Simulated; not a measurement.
# Run report: CH$_{4}$BOSi (charge −1), geometry relaxation

CH$_{4}$BOSi, charge −1, computed with RKS PBE0-D4/def2-TZVPD.

Figures and captions count atoms from 1; the log counts them from 0 in places.

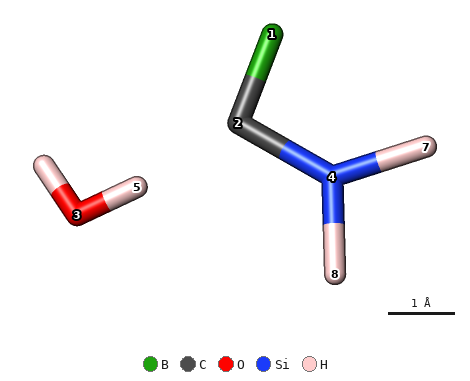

**Figure 1.** The input geometry (stick view, seen at an oblique angle; atoms are numbered from 1 in the order of the input).

### Input file
```yaml
crystal:
  periodic: [false, false, false]
  atoms:
    - {symbol: B, position_ang: [1.925270, 0.057561, 0.878877]}
    - {symbol: C, position_ang: [0.583207, 0.097013, 0.311240]}
    - {symbol: O, position_ang: [-1.410850, 2.041602, -0.317455]}
    - {symbol: Si, position_ang: [0.353048, -1.575314, -0.057883]}
    - {symbol: H, position_ang: [-0.755532, 1.289253, -0.118246]}
    - {symbol: H, position_ang: [-0.893850, 2.818927, -0.047038]}
    - {symbol: H, position_ang: [1.222592, -2.807957, 0.121361]}
    - {symbol: H, position_ang: [-0.915906, -2.123624, -0.693761]}
basis:
  gaussian: {orbitals: def2-TZVPD}
total_charge: -1
hamiltonian: {xc: pbe0, dispersion: d4}
relax: {f_tol: 0.005, max_steps: 200}
```

Machine: 2 threads of Arm Neoverse V1, 23 GiB of memory available, shared host.

Run as:
```bash
dft run in.yaml --threads 2 --pin off --events-out ev --progress --plain --max-ram 4352MiB
```

### Output
```
Functional definition: PBE0
  name "PBE0"
  cite "Adamo & Barone, J. Chem. Phys. 110, 6158 (1999) doi:10.1063/1.478522"
  cite "Perdew, Burke & Ernzerhof, Phys. Rev. Lett. 77, 3865 (1996) doi:10.1103/PhysRevLett.77.3865"
  parent pbe
  parameter a = 0.25
  parameter kappa = 0.804
  parameter beta = 0.06672455060314922
  exchange = (1 - a)*pbe_x(kappa = kappa, mu = beta*pi^2/3) + a*exact_x
  correlation = pbe_c(beta = beta)
1023 factors; their error is unknown
mean field evaluation 1: about -11687.9655 eV, gradient 4.6e1 eV
mean field evaluation 2: about -11661.7509 eV, gradient 9.5e1 eV
mean field evaluation 4: about -11693.4635 eV, gradient 1.0e1 eV
mean field evaluation 8: about -11693.6773 eV, gradient 2.4e-1 eV
mean field evaluation 16: about -11693.6855 eV, gradient 3.1e-4 eV
mean field -11693.68547530 eV, -429.7350149524 hartree, gradient 1.3e-5 eV, S^2 0.000000; 0 other end points of the search recorded, 0 dependent functions left out
the calculation of the forces begins
reference -11693.68551881 eV, -429.7350165515 hartree; 19, 19 occupied and 174, 174 virtual orbitals, 1023 factors
relax step   1: F+E_penalty+E_count = -11693.83793633 eV  Δ(F+E_penalty+E_count) = +0.000e0 eV  max|allowed force component| = 8.004e-1 eV/Å  Δτ_max = 0.0000 Å  (31 SCF iters, accepted)
these checks for a lower state are left out or cut short: starts, cluster_reference, orbital_swaps, neighbouring_geometries, increment
1023 factors; their error is unknown
mean field -11693.71579979 eV, -429.7361293571 hartree, gradient 2.5e-5 eV, S^2 0.000000; 0 other end points of the search recorded, 0 dependent functions left out
[... from here on the field's lines of each further geometry are left out, up to the last ...]
relax step   2: F+E_penalty+E_count = -11693.86589159 eV  Δ(F+E_penalty+E_count) = -2.796e-2 eV  max|allowed force component| = 3.820e-1 eV/Å  Δτ_max = 0.0246 Å  (34 SCF iters, accepted)
relax step   3: F+E_penalty+E_count = -11693.87139134 eV  Δ(F+E_penalty+E_count) = -5.500e-3 eV  max|allowed force component| = 1.488e-1 eV/Å  Δτ_max = 0.0398 Å  (35 SCF iters, accepted)
relax step   4: F+E_penalty+E_count = -11693.87144542 eV  Δ(F+E_penalty+E_count) = -5.408e-5 eV  max|allowed force component| = 1.445e-1 eV/Å  Δτ_max = 0.0037 Å  (36 SCF iters, accepted)
relax step   5: F+E_penalty+E_count = -11693.86173139 eV  Δ(F+E_penalty+E_count) = +9.714e-3 eV  max|allowed force component| = 3.834e-1 eV/Å  Δτ_max = 0.0731 Å  (35 SCF iters, rejected (line search))
relax step   6: F+E_penalty+E_count = -11693.87335206 eV  Δ(F+E_penalty+E_count) = -1.907e-3 eV  max|allowed force component| = 5.163e-2 eV/Å  Δτ_max = 0.0365 Å  (33 SCF iters, accepted)
relax step   7: F+E_penalty+E_count = -11693.87351905 eV  Δ(F+E_penalty+E_count) = -1.670e-4 eV  max|allowed force component| = 3.244e-3 eV/Å  Δτ_max = 0.0113 Å  (35 SCF iters, accepted)
relax step   8: F+E_penalty+E_count = -11693.87352770 eV  Δ(F+E_penalty+E_count) = -8.652e-6 eV  max|allowed force component| = 7.847e-3 eV/Å  Δτ_max = 0.0056 Å  (35 SCF iters, accepted)
relax step   9: F+E_penalty+E_count = -11693.87354426 eV  Δ(F+E_penalty+E_count) = -1.656e-5 eV  max|allowed force component| = 2.821e-2 eV/Å  Δτ_max = 0.0210 Å  (34 SCF iters, accepted)
relax step  10: F+E_penalty+E_count = -11693.87354638 eV  Δ(F+E_penalty+E_count) = -2.120e-6 eV  max|allowed force component| = 2.306e-2 eV/Å  Δτ_max = 0.0047 Å  (35 SCF iters, accepted)
relax step  11: F+E_penalty+E_count = -11693.87355720 eV  Δ(F+E_penalty+E_count) = -1.082e-5 eV  max|allowed force component| = 1.850e-2 eV/Å  Δτ_max = 0.0106 Å  (34 SCF iters, accepted)
relax step  12: F+E_penalty+E_count = -11693.87356662 eV  Δ(F+E_penalty+E_count) = -9.419e-6 eV  max|allowed force component| = 3.295e-3 eV/Å  Δτ_max = 0.0050 Å  (35 SCF iters, accepted)
relax step  13: F+E_penalty+E_count = -11693.87356955 eV  Δ(F+E_penalty+E_count) = -2.933e-6 eV  max|allowed force component| = 6.263e-3 eV/Å  Δτ_max = 0.0068 Å  (36 SCF iters, accepted)
relax step  14: F+E_penalty+E_count = -11693.87356798 eV  Δ(F+E_penalty+E_count) = +1.572e-6 eV  max|allowed force component| = 6.735e-3 eV/Å  Δτ_max = 0.0056 Å  (35 SCF iters, rejected (line search))
the calculation of the forces begins
reference -11693.72473419 eV, -429.7364576901 hartree; 19, 19 occupied and 174, 174 virtual orbitals, 1023 factors
relax step  15: F+E_penalty+E_count = -11693.87357111 eV  Δ(F+E_penalty+E_count) = -1.562e-6 eV  max|allowed force component| = 2.238e-3 eV/Å  Δτ_max = 0.0028 Å  (35 SCF iters, accepted)
1023 factors; their error is unknown
mean field evaluation 128: about -11693.5007 eV, gradient 1.0e1 eV
```

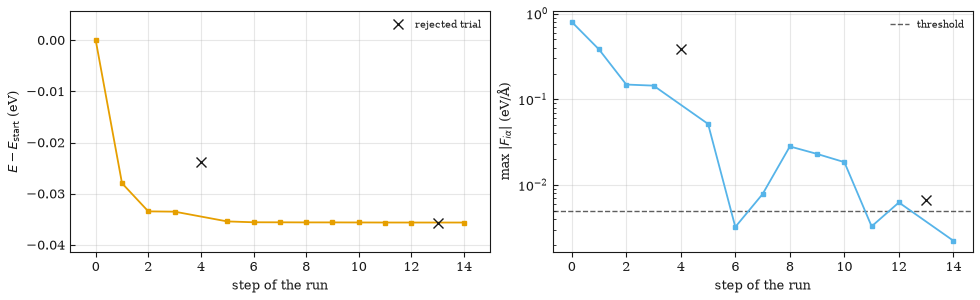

**Figure 2.** Progress of the relaxation, step by step (the first geometry is step 0 here and step 1 in the log).

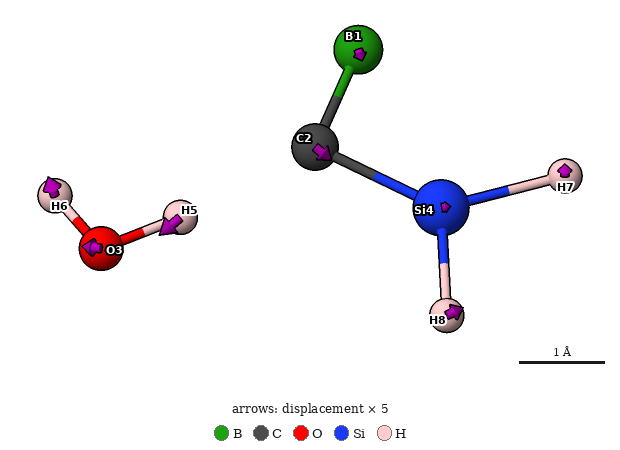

**Figure 3.** The starting structure with the displacements as pink arrows, magnified 5 times (ball-and-stick view, seen at a tilt). The two geometries are laid on each other by the best rigid fit. After 14 geometry steps the energy has fallen by 0.036 eV. The largest force component goes from 0.8 to 0.0022 eV/Å. The line search rejected the trial steps at points 4, 13 (counted from 0) and went back. The atom that moves furthest after the best rigid fit is H5 (0.068 Å). By element the largest moves are H 0.068 Å, C 0.054 Å, O 0.052 Å, B 0.032 Å, Si 0.025 Å. Among the contacts that change: C2–Si4 1.728 → 1.701 Å, O3–H5 1.017 → 0.994 Å, Si4–H7 1.519 → 1.500 Å, B1–C2 1.458 → 1.442 Å. (Atoms are counted from 1 in the order of the input.)

```
mean field -11693.72469044 eV, -429.7364560823 hartree, gradient 2.1e-5 eV, S^2 0.000000; 1 other end points of the search recorded, 0 dependent functions left out
the calculation of the forces begins
reference -11693.72473419 eV, -429.7364576902 hartree; 19, 19 occupied and 174, 174 virtual orbitals, 1023 factors
Total energy: -11693.87361487 eV, -429.7419289541 hartree
Atom 0 at     1.907895     0.040553     0.858108 Å, force    -0.000790     0.000499    -0.000350 eV/Å
Atom 1 at     0.588162     0.055563     0.277249 Å, force     0.001126    -0.001520     0.000037 eV/Å
Atom 2 at    -1.409327     2.093381    -0.322171 Å, force     0.002238     0.000606     0.000874 eV/Å
Atom 3 at     0.364352    -1.597439    -0.055760 Å, force     0.000046     0.000434     0.000310 eV/Å
Atom 4 at    -0.794078     1.331202    -0.155977 Å, force    -0.001252     0.001607    -0.000017 eV/Å
Atom 5 at    -0.895738     2.834958     0.005875 Å, force    -0.001202    -0.001925    -0.000723 eV/Å
Atom 6 at     1.227337    -2.806374     0.154343 Å, force    -0.000208     0.000246     0.000013 eV/Å
Atom 7 at    -0.880625    -2.154382    -0.684572 Å, force     0.000041     0.000052    -0.000145 eV/Å
Dipole moment:    -0.778946    -0.456664    -0.410151 e Å
```

### Trajectory as extended XYZ (Å, eV, eV/Å), 13 of the 15 frames kept, from step=1 to step=15
```
8
Properties=species:S:1:pos:R:3:forces:R:3 step=1 energy=-11693.83794
B     1.9253    0.0576    0.8789   -0.4489  -0.0430  -0.1987
C     0.5832    0.0970    0.3112    0.3507  -0.8004   0.0189
O    -1.4108    2.0416   -0.3175    0.7007   0.0500   0.2829
Si    0.3530   -1.5753   -0.0579    0.0467   0.3934   0.0866
H    -0.7555    1.2893   -0.1182   -0.4294   0.4762  -0.1299
H    -0.8939    2.8189   -0.0470   -0.3263  -0.4726  -0.1683
H     1.2226   -2.8080    0.1214   -0.1679   0.2630  -0.0301
H    -0.9159   -2.1236   -0.6938    0.2744   0.1334   0.1386
8
Properties=species:S:1:pos:R:3:forces:R:3 step=2 energy=-11693.86589
B     1.9220    0.0335    0.8744   -0.2054  -0.0087  -0.0910
C     0.5904    0.0801    0.3044    0.1735  -0.3820   0.0216
O    -1.4130    2.0525   -0.3207    0.3459  -0.1327   0.1344
Si    0.3574   -1.5798   -0.0548    0.0473   0.2832   0.0535
H    -0.7662    1.3057   -0.1237   -0.2778   0.2561  -0.0968
H    -0.9037    2.8208   -0.0424   -0.1003  -0.0989  -0.0499
H     1.2209   -2.7984    0.1253   -0.0486   0.0607  -0.0065
H    -0.8999   -2.1170   -0.6854    0.0656   0.0223   0.0346
8
Properties=species:S:1:pos:R:3:forces:R:3 step=3 energy=-11693.87139
B     1.9174    0.0216    0.8734    0.0187   0.0113   0.0070
C     0.5882    0.0643    0.3175    0.0089   0.0160  -0.0346
O    -1.4295    2.0696   -0.2888    0.1488   0.0537  -0.0082
Si    0.3674   -1.5800   -0.0589   -0.0095   0.0124   0.0382
H    -0.8018    1.3109   -0.1397   -0.0704   0.0553   0.0569
H    -0.8741    2.8238   -0.0672   -0.0901  -0.0979  -0.0240
H     1.2249   -2.7943    0.1252    0.0199  -0.0323  -0.0057
H    -0.8844   -2.1185   -0.6844   -0.0262  -0.0185  -0.0295
8
Properties=species:S:1:pos:R:3:forces:R:3 step=5 energy=-11693.86173 accepted=F
B     1.9086    0.0346    0.8506    0.2057   0.0139   0.0972
C     0.5768    0.0528    0.3156   -0.2140   0.1889  -0.0076
O    -1.4069    2.0982   -0.3521    0.3834   0.1199   0.3434
Si    0.3675   -1.5882   -0.0545   -0.0161  -0.1305  -0.0190
H    -0.8472    1.3114   -0.0959   -0.0679   0.1856  -0.2079
H    -0.8525    2.8248   -0.0303   -0.2729  -0.3042  -0.1789
H     1.2358   -2.7932    0.1260    0.0480  -0.0529  -0.0020
H    -0.8742   -2.1429   -0.6823   -0.0662  -0.0207  -0.0253
8
Properties=species:S:1:pos:R:3:forces:R:3 step=6 energy=-11693.87335
B     1.9082    0.0357    0.8670   -0.0516   0.0018  -0.0208
C     0.5793    0.0495    0.3036    0.0516   0.0181   0.0241
O    -1.4193    2.0939   -0.3069    0.0311  -0.0131   0.0120
Si    0.3658   -1.5992   -0.0557   -0.0008   0.0066  -0.0015
H    -0.8083    1.3316   -0.1263   -0.0153  -0.0075  -0.0092
H    -0.8765    2.8420   -0.0483   -0.0085   0.0104  -0.0014
H     1.2388   -2.8049    0.1296   -0.0031  -0.0034  -0.0011
H    -0.8800   -2.1511   -0.6859   -0.0035  -0.0129  -0.0021
8
Properties=species:S:1:pos:R:3:forces:R:3 step=7 energy=-11693.87352
B     1.9050    0.0399    0.8650    0.0018   0.0000   0.0007
C     0.5795    0.0524    0.2975   -0.0032  -0.0022  -0.0023
O    -1.4148    2.0921   -0.3084   -0.0016  -0.0019  -0.0011
Si    0.3644   -1.5975   -0.0563    0.0010   0.0020   0.0007
H    -0.8041    1.3287   -0.1320    0.0006   0.0018  -0.0004
H    -0.8777    2.8399   -0.0373    0.0013  -0.0002   0.0017
H     1.2362   -2.8033    0.1335    0.0007  -0.0008   0.0007
H    -0.8805   -2.1548   -0.6850   -0.0006   0.0013   0.0001
8
Properties=species:S:1:pos:R:3:forces:R:3 step=8 energy=-11693.87353
B     1.9055    0.0399    0.8645    0.0013   0.0000   0.0003
C     0.5808    0.0530    0.2953   -0.0026  -0.0039  -0.0012
O    -1.4138    2.0918   -0.3106   -0.0078  -0.0008  -0.0022
Si    0.3643   -1.5972   -0.0561    0.0007   0.0013  -0.0003
H    -0.8027    1.3287   -0.1344    0.0040   0.0006  -0.0007
H    -0.8803    2.8394   -0.0323    0.0037   0.0006   0.0024
H     1.2352   -2.8036    0.1353    0.0001   0.0002   0.0008
H    -0.8809   -2.1544   -0.6846    0.0006   0.0020   0.0008
8
Properties=species:S:1:pos:R:3:forces:R:3 step=9 energy=-11693.87354
B     1.9068    0.0400    0.8620    0.0011   0.0002   0.0000
C     0.5851    0.0546    0.2858   -0.0004  -0.0032   0.0013
O    -1.4112    2.0913   -0.3169    0.0000   0.0282   0.0045
Si    0.3642   -1.5970   -0.0556   -0.0003  -0.0024  -0.0033
H    -0.7978    1.3293   -0.1450    0.0093  -0.0016   0.0014
H    -0.8889    2.8377   -0.0132   -0.0105  -0.0249  -0.0069
H     1.2313   -2.8050    0.1441   -0.0025   0.0025   0.0007
H    -0.8815   -2.1535   -0.6841    0.0033   0.0012   0.0022
8
Properties=species:S:1:pos:R:3:forces:R:3 step=10 energy=-11693.87355
B     1.9070    0.0392    0.8624   -0.0005   0.0008  -0.0006
C     0.5846    0.0541    0.2877    0.0022   0.0034   0.0002
O    -1.4131    2.0917   -0.3145    0.0110   0.0231   0.0056
Si    0.3649   -1.5970   -0.0564   -0.0024  -0.0033   0.0014
H    -0.7994    1.3295   -0.1436    0.0027  -0.0013   0.0021
H    -0.8868    2.8380   -0.0174   -0.0135  -0.0220  -0.0070
H     1.2315   -2.8051    0.1436   -0.0003   0.0002  -0.0006
H    -0.8808   -2.1530   -0.6846    0.0008  -0.0008  -0.0009
8
Properties=species:S:1:pos:R:3:forces:R:3 step=11 energy=-11693.87356
B     1.9073    0.0400    0.8605   -0.0021   0.0008  -0.0007
C     0.5850    0.0547    0.2855    0.0008  -0.0013  -0.0001
O    -1.4105    2.0927   -0.3193   -0.0061  -0.0185  -0.0044
Si    0.3639   -1.5970   -0.0555    0.0029  -0.0034  -0.0003
H    -0.7968    1.3302   -0.1484   -0.0038   0.0054  -0.0015
H    -0.8905    2.8365   -0.0077    0.0097   0.0135   0.0060
H     1.2306   -2.8048    0.1457    0.0002   0.0006   0.0010
H    -0.8810   -2.1548   -0.6837   -0.0015   0.0029   0.0000
8
Properties=species:S:1:pos:R:3:forces:R:3 step=13 energy=-11693.87357
B     1.9079    0.0402    0.8587   -0.0014   0.0006  -0.0006
C     0.5878    0.0554    0.2787    0.0018  -0.0008   0.0008
O    -1.4097    2.0930   -0.3216    0.0051   0.0043   0.0023
Si    0.3643   -1.5974   -0.0555    0.0007   0.0001  -0.0011
H    -0.7945    1.3310   -0.1547   -0.0015   0.0021   0.0002
H    -0.8950    2.8354    0.0032   -0.0037  -0.0063  -0.0023
H     1.2279   -2.8062    0.1527   -0.0009   0.0004   0.0004
H    -0.8808   -2.1540   -0.6844    0.0000  -0.0003   0.0003
8
Properties=species:S:1:pos:R:3:forces:R:3 step=14 energy=-11693.87357 accepted=F
B     1.9082    0.0405    0.8576   -0.0012   0.0006  -0.0005
C     0.5888    0.0556    0.2760    0.0016  -0.0006   0.0009
O    -1.4089    2.0937   -0.3236    0.0062   0.0047   0.0058
Si    0.3646   -1.5975   -0.0560   -0.0011   0.0009   0.0021
H    -0.7940    1.3314   -0.1566   -0.0007   0.0021  -0.0031
H    -0.8969    2.8347    0.0085   -0.0049  -0.0067  -0.0035
H     1.2268   -2.8067    0.1559    0.0000   0.0000  -0.0009
H    -0.8806   -2.1542   -0.6846    0.0001  -0.0009  -0.0009
8
Properties=species:S:1:pos:R:3:forces:R:3 step=15 energy=-11693.87357
B     1.9079    0.0406    0.8581   -0.0008   0.0005  -0.0003
C     0.5882    0.0556    0.2772    0.0011  -0.0015   0.0000
O    -1.4093    2.0934   -0.3222    0.0022   0.0006   0.0009
Si    0.3644   -1.5974   -0.0558    0.0000   0.0004   0.0003
H    -0.7941    1.3312   -0.1560   -0.0013   0.0016   0.0000
H    -0.8957    2.8350    0.0059   -0.0012  -0.0019  -0.0007
H     1.2273   -2.8064    0.1543   -0.0002   0.0002   0.0000
H    -0.8806   -2.1544   -0.6846    0.0000   0.0001  -0.0001
```

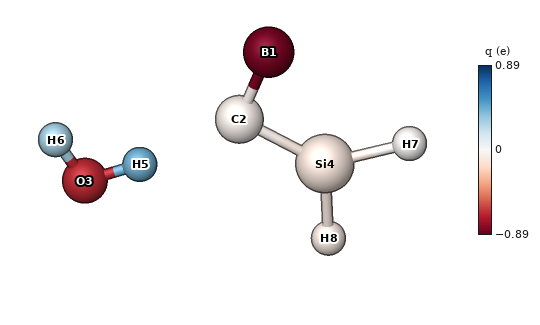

**Figure 4.** Mulliken charges, as the colour of each atom (ball-and-stick view, seen at a tilt; atoms are numbered from 1 in the order of the input). By element: B −0.85, C −0.04, O −0.66, Si −0.08 and H −0.07 to +0.43 e.

### Key numbers

| quantity | value |
| --- | --- |
| outcome | converged |
| total energy | −11693.8736 eV |
| mean-field energy | −11693.7247 eV |
| dispersion energy | −0.1489 eV |
| SCF solution under orbital rotations | stable |
| largest force (length of the vector) at the end | 0.002 eV/Å |
| wall time | 80 s (CPU time 2.3 min) |
| peak memory | 0.4 GiB |
